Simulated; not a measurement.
Single-point calculation of Ta₂H

System: Ta₂H (C222, 3 atoms in the cell).
Method: DFT, PBE, plane waves, PAW, no spin polarisation.

The structure derives from a Materials Project entry. Figures and captions count atoms from 1; the log counts them from 0 in places.

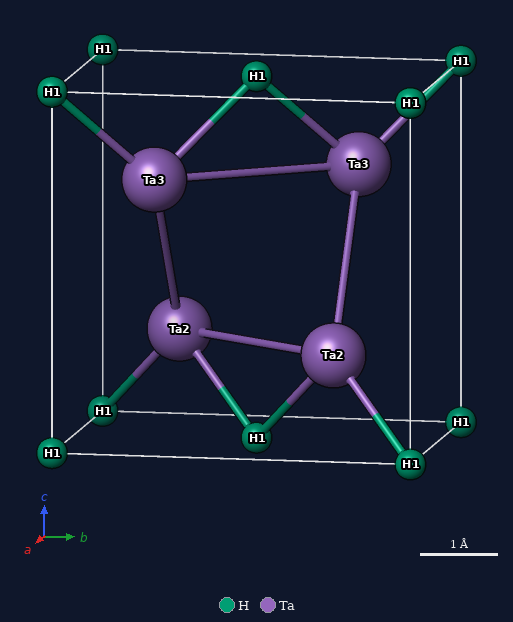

**Figure 1.** The structure (ball-and-stick view of the cell 2 times as large as that of the calculation, set on its symmetry axes, seen slightly off an axis; atoms are numbered from 1 in the order of the input). An atom can appear more than once, as a periodic image.

Input:
```yaml
crystal:
  lattice:
    - [1.7204953114, -2.3714693131, 0.0]
    - [1.7204953114, 2.3714693131, 0.0]
    - [0.0, 0.0, 4.7585699545]
  atoms:
    - { symbol: H, position: [0.0, 0.0, 0.0] }
    - { symbol: Ta, position: [0.0, 0.5, 0.26456977] }
    - { symbol: Ta, position: [0.5, 0.0, 0.73543023] }
basis:
  ecutwfc: 420
  ecutrho_ratio: 4
kpoints:
  mp_grid: { grid: [12, 12, 8] }
hamiltonian:
  xc: pbe
scf:
  occupations: { method: gaussian, width: 0.05 }
  convergence: { dr2_threshold: 1.0e-11 }
output:
  forces: true
  stress: true
```

Machine: 4 threads of AMD EPYC (Zen 5), 32 GiB of memory available, shared host.

Launched with:
```bash
dft run input.yaml --threads 4 --pin off --max-ram 9216MiB --backend cpu --events-out ev --progress --plain --runs-dir out
```

Log:
```
Engine: dft, x86_64-unknown-linux-gnu
Pseudopotentials: kind: paw
Pseudopotential: H, paw, valence charge 1, recommended cutoff 420 eV (normal), H.paw
Pseudopotential: Ta, paw, valence charge 13, recommended cutoff 420 eV (normal), Ta.paw
Functional definition: PBE
  parameter kappa = 0.804
  parameter beta = 0.06672455060314922
  exchange = pbe_x(kappa = kappa, mu = beta*pi^2/3)
  correlation = pbe_c(beta = beta)
Crystal: 3 atoms, lattice volume = 38.831 Å³
Basis set: ecut = 420 eV, 761 PW (Γ), exchange–correlation on 40×40×64 points (8 copies of the dense FFT grid, shifted against one another)
Bands: 18, of which v1, the nominal top of the filled ones, is band 14 counted from 1 (13 counted from 0)
Symmetry: 4 space group operations
Space group: C222 (ITA 21), of the structure as read, at distance tolerance 3.4e-5 Å
k-points: 215 of 1152 (time reversal used)
Non-local potential: H, projectors of the file, l = 0: 2, l = 1: 1
Non-local potential: Ta, projectors of the file, l = 0: 3, l = 1: 2, l = 2: 2, l = 3: 1
PAW form: soft (Blöchl's): semilocal exchange-correlation on the pseudo side does not see the compensation charge
PAW one-centre angular grid: H, 110 points (default); XC on 64 Gauss nodes
PAW one-centre angular grid: Ta, 590 points (default); XC on 64 Gauss nodes
Initial density: superposition of atomic densities (neutral atoms: chi_scale 0, normalization atom), corrected by the library's trained network
Initial wavefunctions: pseudopotential atomic-orbital guess
Functional: x = pbe(κ = 0.804, μ = 0.2195149727645171), c = pbe(β = 0.06672455060314922)
SCF iter   1: F=—  HF=-19880.843279 eV  |F-HF|=—  |Δ(HF+E_count)|=         —  Δρ=3.55e-3  dr2=4.77e-3  ethr=1.77e-3  ⟨swp⟩=5.9  Hψ=17244  notcnv=0
preconditioner: auto → none  [metal: Δε(μ)=0.025 eV  Ē_g=5.873 eV  σ=0.050 eV  W_gap=0.26  n_scr=6 (ndim 8)  ℏωp=19.8 eV  f_vac=0.000  D(μ)=1.33/eV (n_scr^D=6)  sad-step TF]
SCF iter   2: F=—  HF=-19880.843200 eV  |F-HF|=—  |Δ(HF+E_count)|=   7.91e-5  Δρ=2.15e-3  dr2=1.78e-3  ethr=1.77e-5  ⟨swp⟩=1.7  Hψ=6375  notcnv=0
SCF iter   3: F=—  HF=-19880.843044 eV  |F-HF|=—  |Δ(HF+E_count)|=   1.56e-4  Δρ=3.74e-4  dr2=3.58e-5  ethr=6.58e-6  ⟨swp⟩=2.2  Hψ=5120  notcnv=0
SCF iter   4: F=—  HF=-19880.843042 eV  |F-HF|=—  |Δ(HF+E_count)|=   2.11e-6  Δρ=1.07e-4  dr2=1.34e-6  ethr=1.33e-7  ⟨swp⟩=2.0  Hψ=6312  notcnv=0
SCF iter   5: F=—  HF=-19880.843042 eV  |F-HF|=—  |Δ(HF+E_count)|=   5.59e-8  Δρ=1.32e-5  dr2=1.11e-7  ethr=4.98e-9  ⟨swp⟩=2.9  Hψ=6835  notcnv=0
SCF iter   6: F=—  HF=-19880.843042 eV  |F-HF|=—  |Δ(HF+E_count)|=   1.71e-8  Δρ=8.07e-6  dr2=1.07e-7  ethr=4.12e-10  ⟨swp⟩=2.1  Hψ=6282  notcnv=0
SCF iter   7: F=—  HF=-19880.843042 eV  |F-HF|=—  |Δ(HF+E_count)|=   2.37e-8  Δρ=3.04e-6  dr2=1.26e-8  ethr=3.97e-10  ⟨swp⟩=2.0  Hψ=4750  notcnv=0
SCF iter   8: F=—  HF=-19880.843042 eV  |F-HF|=—  |Δ(HF+E_count)|=   3.06e-9  Δρ=7.79e-7  dr2=8.10e-10  ethr=4.65e-11  ⟨swp⟩=2.0  Hψ=4853  notcnv=0
SCF iter   9: F=—  HF=-19880.843042 eV  |F-HF|=—  |Δ(HF+E_count)|=  1.89e-10  Δρ=1.17e-7  dr2=1.17e-11  ethr=3.00e-12  ⟨swp⟩=2.0  Hψ=5214  notcnv=0
SCF iter  10: F=-19880.843042 eV  HF=-19880.843042 eV  |F-HF|=7.28e-12  |Δ(HF+E_count)|=  3.64e-12  Δρ=1.33e-8  dr2=8.73e-14  ethr=1.00e-12  ⟨swp⟩=5.5  Hψ=15227  notcnv=0
SCF 1 converged in 10 iterations: F = -19880.843042 eV  dr2 = 8.73e-14
  greatest PAW one-centre occupation: 0.999 electrons in one spin orbital (limit 2), on the Ta atom at site 2 (counted from 0), in its partial waves of l = 0
```

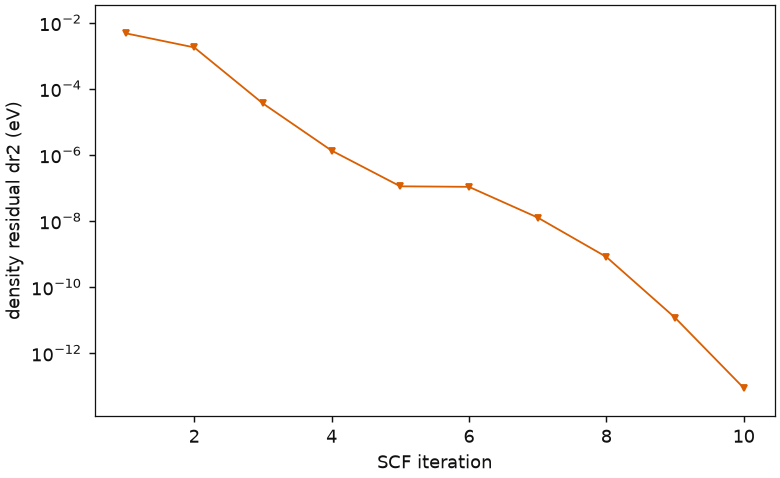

**Figure 2.** Convergence of the self-consistent field: density residual dr2 against the SCF iteration. The residual falls at every step.

```
SCF converged after 10 iterations
Free energy (F): -19880.843042 eV
Harris-Foulkes:  -19880.843042 eV  (|F-HF|=7.28e-12)
Internal energy: -19880.841384 eV  (E = F + TS)
E sigma→0 (E₀):  -19880.842213 eV
Entropy (-TS):   -0.001658 eV (-0.553 meV/atom)
Fermi energy:    17.697744 eV
--- Per-component energies (eV) ---
  E_band       = -229.585948
  E_kinetic    = 746.791180
  E_local      = -1153.637448  (includes V_loc(G=0)·N_el)
  E_nonlocal   = 30.247687
  E_hartree    = 397.370316
  E_xc         = -446.764772
  E_vxc        = -420.872696  (∫ρ·V_xc dr)
  E_paw        = -16793.857905  (= ΣΔE_a)
  E_vpaw       = -226.854258  (= ΣTr[D̂ρ^β])
  E_aug_tail   = -0.001045  (compensation charges beyond the density's cutoff)
  E_ewald      = -2660.989397
  E_smearing   = -0.001658  (= −TS)
  E_closure    = 0.000000  (closes the sum)
  Σ components = -19880.843042   (vs F -19880.843042, Δ=0.00e0)
--- Forces (eV/Å), atoms counted from 1 ---
  atom   1  H      0.00000000     0.00000000     0.00000000
  atom   2  Ta     0.00000000     0.00000000    -0.00408392
  atom   3  Ta     0.00000000     0.00000000     0.00408392
  max |Σ_I F_I| component: 1.04e-17 eV/Å
--- Stress (GPa, compression-positive) ---
        1.098371       0.000000       0.000000
        0.000000       2.573061       0.000000
        0.000000       0.000000       2.834327
  P = ⅓ Tr σ = 2.1686 GPa (21.686 kbar)
```

Results in brief:

- outcome: converged
- space group (tolerance 0.01 Å): C222 (21)
- electrons treated: 27
- free energy: −19880.8430 eV
- Fermi energy: 17.698 eV
- pressure: 2.17 GPa
- largest force (length of the vector): 0.004 eV/Å
- wall time: 1.6 s (CPU time 5.9 s)
- peak memory: 0.49 GiB

Notes:

Settings chosen away from the usual ones: scf.convergence.dr2_threshold = 1e-11. Spin–orbit coupling is left out, which matters for Ta.
